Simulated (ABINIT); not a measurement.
Projected density-of-states run of La (part 1 of 2)

- system: La (1 atom in the cell)
- method: Kohn-Sham DFT of a periodic cell, LDA, DFT+U, JTH PAW LDA v2.0, no spin polarisation (ABINIT 10.8.3)

The structure derives from a Materials Project entry.

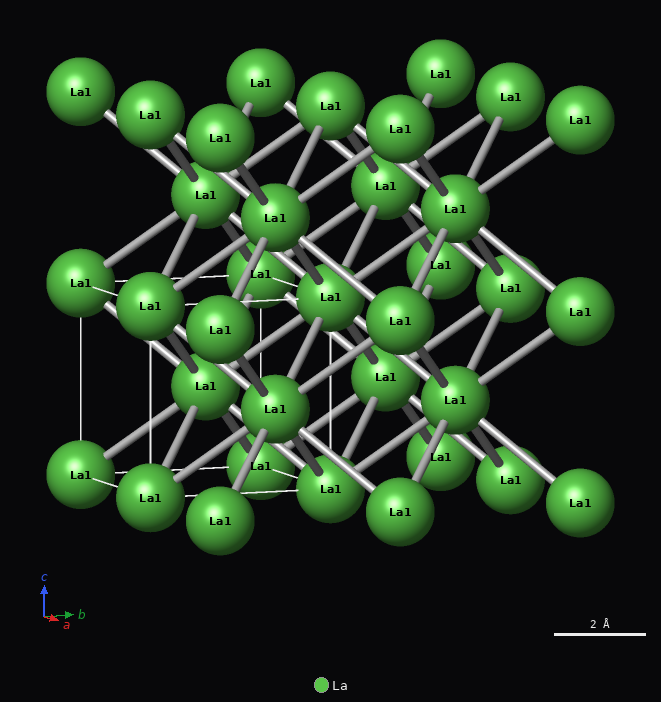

Fig. 1: The structure (ball-and-stick view of the cell 2 times as large as that of the calculation, set on its symmetry axes, repeated 2 × 2 × 2, seen slightly off an axis; atoms are numbered from 1 in the order of the input).

The input:
```
# Datasets: ground state, then fixed potential
ndtset 2

# Pseudopotentials
pp_dirpath "./"
pseudos "La.LDA_PW-JTH.xml"

# Structure
acell 6.9515150046 6.9515150046 6.9515150046
rprim
    -0.5773502692     0.5773502692     0.5773502692
     0.5773502692    -0.5773502692     0.5773502692
     0.5773502692     0.5773502692    -0.5773502692
ntypat 1
znucl 57
natom 1
typat 1
xred
     0.0000000000     0.0000000000     0.0000000000

# Plane-wave basis
ecut 31.0
pawecutdg 53.0

# Exchange and correlation
ixc 7

# Bands and occupations
occopt 7
tsmear 0.02 eV

# DFT+U
usepawu 1
lpawu 3
upawu 8.0 eV
jpawu 0.0 eV
dmatpuopt 3
usedmatpu 30
dmatpawu
    0.00000   0.00000   0.00000   0.00000   0.00000   0.00000   0.00000
    0.00000   0.00000   0.00000   0.00000   0.00000   0.00000   0.00000
    0.00000   0.00000   0.00000   0.00000   0.00000   0.00000   0.00000
    0.00000   0.00000   0.00000   0.00000   0.00000   0.00000   0.00000
    0.00000   0.00000   0.00000   0.00000   0.00000   0.00000   0.00000
    0.00000   0.00000   0.00000   0.00000   0.00000   0.00000   0.00000
    0.00000   0.00000   0.00000   0.00000   0.00000   0.00000   0.00000

# Spin
nsym 1

# SCF cycle
nstep 100
nnsclo 2

# Output
iomode 3
prtwf 0
prteig 0
prtebands 0
enunit 1
prtden1 1

# Dataset 1
kptopt1 2
ngkpt1 2 2 2
nshiftk1 1
shiftk1 0.0 0.0 0.0
nband1 13
tolvrs1 1.0e-7

# Dataset 2: density of states
iscf2 -3
getden2 1
nband2 15
nbdbuf2 2
tolwfr2 1.0e-10
kptopt2 2
ngkpt2 3 3 3
nshiftk2 1
shiftk2 0.0 0.0 0.0
prtdos2 3
dosdeltae2 0.02 eV
natsph 1
iatsph 1
```

Launch command:
```bash
abinit run.abi > log 2>&1
```

The program's output:
```
.Version 10.8.3 of ABINIT
 DATASET    1 : space group P1 (#  1); Bravais aP (primitive triclinic)
================================================================================
 Values of the parameters that define the memory need for DATASET  1.
     intxc =       0    ionmov =       0      iscf =      17    lmnmax =      32
     lnmax =       8     mgfft =      36  mpssoang =       4    mqgrid =    3001
     natom =       1  nloc_mem =       2    nspden =       1   nspinor =       1
    nsppol =       1      nsym =       1    n1xccc =       1    ntypat =       1
    occopt =       7   xclevel =       1
       mpw =        1107          nfft =       46656          nkpt =           8
 PAW method is used; the additional fine FFT grid is defined by:
   mgfftf=        48    nfftf =    110592
================================================================================
================================================================================

 DATASET    2 : space group P1 (#  1); Bravais aP (primitive triclinic)
================================================================================
 Values of the parameters that define the memory need for DATASET  2.
     intxc =       0    ionmov =       0      iscf =      -3    lmnmax =      32
     lnmax =       8     mgfft =      36  mpssoang =       4    mqgrid =    3001
     natom =       1  nloc_mem =       2    nspden =       1   nspinor =       1
    nsppol =       1      nsym =       1    n1xccc =       1    ntypat =       1
    occopt =       7   xclevel =       1
       mpw =        2154          nfft =       46656          nkpt =          14
 PAW method is used; the additional fine FFT grid is defined by:
   mgfftf=        48    nfftf =    110592
================================================================================
================================================================================

--------------------------------------------------------------------------------
------------- Echo of variables that govern the present computation ------------
--------------------------------------------------------------------------------
 -outvars: echo values of preprocessed input variables --------
            acell      6.9515150046E+00  6.9515150046E+00  6.9515150046E+00 Bohr
              amu      1.38905500E+02
        dmatpuopt           3
        dosdeltae1     0.00000000E+00 Hartree
        dosdeltae2     7.34986444E-04 Hartree
             ecut      3.10000000E+01 Hartree
           enunit           1
           getden1          0
           getden2          1
           iatsph2       1
             iscf1         17
             iscf2         -3
              ixc           7
           jdtset        1    2
           kptopt           2
         kptrlatt1       2    0    0      0    2    0      0    0    2
         kptrlatt2       3    0    0      0    3    0      0    0    3
          kptrlen1     1.39030300E+01
          kptrlen2     2.08545450E+01
            lpawu           3
            natom           1
           natsph2       1
            nband1         13
            nband2         15
           nbdbuf1          0
           nbdbuf2          2
           ndtset           2
            ngfft          36      36      36
          ngfftdg          48      48      48
             nkpt1          8
             nkpt2         14
           nnsclo           2
            nstep         100
             nsym           1
           ntypat           1
           occopt           7
        pawecutdg      5.30000000E+01 Hartree
           prtdos1          0
           prtdos2          3
        prtebands           0
           prteig           0
            prtwf           0
            rprim     -5.7735026920E-01  5.7735026920E-01  5.7735026920E-01
                       5.7735026920E-01 -5.7735026920E-01  5.7735026920E-01
                       5.7735026920E-01  5.7735026920E-01 -5.7735026920E-01
          spgroup           1
           tolvrs1     1.00000000E-07
           tolvrs2     0.00000000E+00
           tolwfr1     0.00000000E+00
           tolwfr2     1.00000000E-10
           tsmear      7.34986444E-04 Hartree
            typat      1
            upawu      2.93994577E-01 Hartree
        usedmatpu          30
          usepawu           1
           useylm           1
            znucl       57.00000

================================================================================

 chkinp: Checking input parameters for consistency, jdtset=   1.

 chkinp: Checking input parameters for consistency, jdtset=   2.

================================================================================
== DATASET  1 ==================================================================

--- !DatasetInfo
iteration_state: {dtset: 1, }
dimensions: {natom: 1, nkpt: 8, mband: 13, nsppol: 1, nspinor: 1, nspden: 1, mpw: 1107, }
cutoff_energies: {ecut:  31.0, pawecutdg:  53.0, }
electrons: {nelect:   1.10000000E+01, charge:   0.00000000E+00, occopt:   7.00000000E+00, tsmear:   7.34986444E-04, }
meta: {optdriver: 0, ionmov: 0, optcell: 0, iscf: 17, paral_kgb: 0, }
...

 Exchange-correlation functional for the present dataset will be:
  LDA: Perdew-Wang 92 LSD fit to Ceperley-Alder data - ixc=7
  J.P.Perdew and Y.Wang, PRB 45, 13244 (1992)

 Real(R)+Recip(G) space primitive vectors, cartesian coordinates (Bohr,Bohr^-1):
 R(1)= -4.0134591  4.0134591  4.0134591  G(1)=  0.0000000  0.1245808  0.1245808
 R(2)=  4.0134591 -4.0134591  4.0134591  G(2)=  0.1245808  0.0000000  0.1245808
 R(3)=  4.0134591  4.0134591 -4.0134591  G(3)=  0.1245808  0.1245808  0.0000000
 Unit cell volume ucvol=  2.5859284E+02 bohr^3
 Angles (23,13,12)=  1.09471221E+02  1.09471221E+02  1.09471221E+02 degrees

 Coarse grid specifications (used for wave-functions):

 getcut: wavevector=  0.0000  0.0000  0.0000  ngfft=  36  36  36
         ecut(hartree)=     31.000   => boxcut(ratio)=   2.06622

 Fine grid specifications (used for densities):

 getcut: wavevector=  0.0000  0.0000  0.0000  ngfft=  48  48  48
         ecut(hartree)=     53.000   => boxcut(ratio)=   2.10697

--- Pseudopotential description ------------------------------------------------
- pspini: atom type   1  psp file is ./La.LDA_PW-JTH.xml
 Pseudopotential format is: paw10
 basis_size (lnmax)=  8 (lmn_size= 32), orbitals=   0   0   1   1   2   2   3   3
 Spheres core radius: rc_sph= 2.51647158
 Shapefunction is SIN type: shapef(r)=[sin(pi*r/rshp)/(pi*r/rshp)]**2
 Radius for shape functions =  1.95079210
 Compensation charge density is not taken into account in XC energy/potential

   7.02457593E+02                                ecore*ucvol(ha*bohr**3)
--------------------------------------------------------------------------------

 ******************************************
 DFT+U Method used: FLL
 ******************************************

================================================================================

--- !BeginCycle
iteration_state: {dtset: 1, }
solver: {iscf: 17, nstep: 100, nline: 4, wfoptalg: 10, }
tolerances: {tolvrs: 1.00E-07, }
...

     iter   Etot(hartree)      deltaE(h)  residm     nres2
 ETOT  1  -32.051836036341    -3.205E+01 3.624E-01 2.948E+00
 ETOT  2  -32.241798475956    -1.900E-01 2.712E-02 5.604E-01
 ETOT  3  -32.240860586794     9.379E-04 4.049E-03 9.484E-02
 ETOT  4  -32.240765106006     9.548E-05 6.864E-04 4.534E-02
 ETOT  5  -32.240708139436     5.697E-05 1.014E-04 1.030E-02
 ETOT  6  -32.240696106767     1.203E-05 4.491E-05 7.855E-04
 ETOT  7  -32.240696359069    -2.523E-07 6.299E-05 8.510E-04
 ETOT  8  -32.240695742023     6.170E-07 5.234E-05 3.007E-05
 ETOT  9  -32.240695703872     3.815E-08 4.773E-05 4.941E-07
 ETOT 10  -32.240695704118    -2.452E-10 3.000E-05 4.883E-07
 ETOT 11  -32.240695703971     1.462E-10 1.867E-05 5.254E-09
 ETOT 12  -32.240695703963     8.136E-12 1.186E-05 3.374E-10
 ETOT 13  -32.240695703964    -1.066E-12 1.101E-05 3.759E-11
 ETOT 14  -32.240695703965    -1.492E-13 4.949E-06 1.147E-12
 ETOT 15  -32.240695703965    -3.197E-13 3.099E-06 2.533E-13
 ETOT 16  -32.240695703964     4.761E-13 1.632E-06 7.268E-14
 ETOT 17  -32.240695703965    -3.126E-13 8.825E-07 1.274E-15
 ETOT 18  -32.240695703965     1.208E-13 4.723E-07 2.742E-16
 ETOT 19  -32.240695703964     1.208E-13 2.529E-07 9.692E-18
 ETOT 20  -32.240695703964    -2.132E-14 1.352E-07 3.161E-18
 ETOT 21  -32.240695703965    -1.705E-13 7.223E-08 4.286E-19
 ETOT 22  -32.240695703965    -3.766E-13 3.857E-08 2.602E-20
 ETOT 23  -32.240695703965     1.350E-13 2.059E-08 3.279E-21
 ETOT 24  -32.240695703965    -4.832E-13 1.099E-08 5.370E-22
 ETOT 25  -32.240695703965     1.990E-13 5.867E-09 1.660E-22
 ETOT 26  -32.240695703965     2.913E-13 3.131E-09 5.026E-23
 ETOT 27  -32.240695703965    -4.690E-13 1.671E-09 2.107E-23
 ETOT 28  -32.240695703965     4.974E-13 8.917E-10 4.204E-23
 ETOT 29  -32.240695703965     1.066E-13 4.758E-10 3.555E-23
 ETOT 30  -32.240695703965    -1.421E-13 2.539E-10 1.835E-23
 ETOT 31  -32.240695706758    -2.793E-09 1.207E-10 2.305E-15

 At SCF step   31       nres2   =  2.31E-15 < tolvrs=  1.00E-07 =>converged.

 Cartesian components of stress tensor (hartree/bohr^3)
  sigma(1 1)=  5.30632309E-04  sigma(3 2)=  1.97612999E-13
  sigma(2 2)=  5.30632309E-04  sigma(3 1)=  0.00000000E+00
  sigma(3 3)=  5.30632309E-04  sigma(2 1)= -1.97740583E-13
```
